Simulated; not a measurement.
# Electron bands of MoS₂

MoS₂, trigonal, space group R3m (No. 160), with a = 3.160 Å and c = 18.450 Å. The bands below were computed with PBE (a plane-wave cutoff of 420 eV and 8 × 8 × 8 k-points). Dots are the computed points. Zero is the top of the valence band.

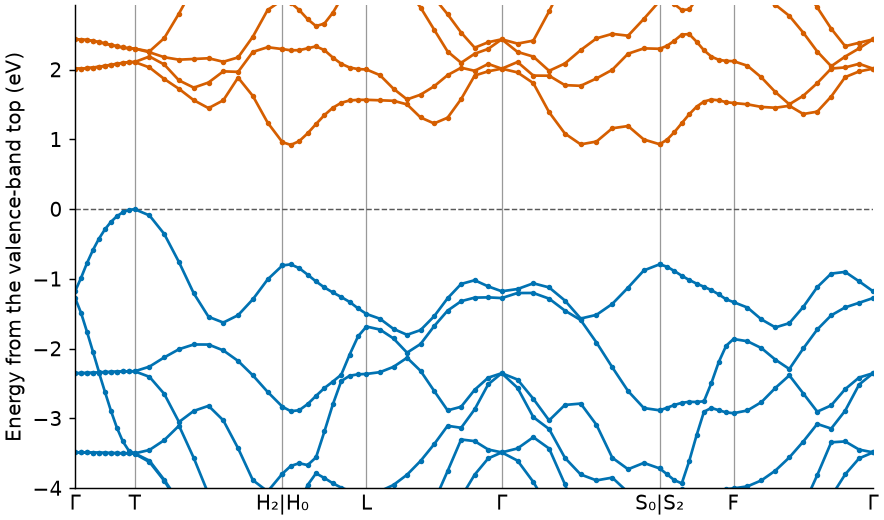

**Where on the path does the valence band peak?** At T.

**Where does the lowest empty state lie?** Between H₀ and L (about 10 % of the way from H₀). Another minimum, between S₀ and Γ (about 50 % of the way from S₀), lies only 8 meV higher.

**Is the gap on this path direct, and how large is it?** Indirect, 0.92 eV; the smallest vertical gap is 1.71 eV.

Gaps from PBE tend to fall short of measured ones, often by a third or more. Spin–orbit coupling isn't included.

Measured cost: 4.3 s on 4 threads of Arm Neoverse V2, shared host (SCF and bands, PBE, MoS2, 3 atoms, k-mesh 8×8×8, cutoff 420 eV).
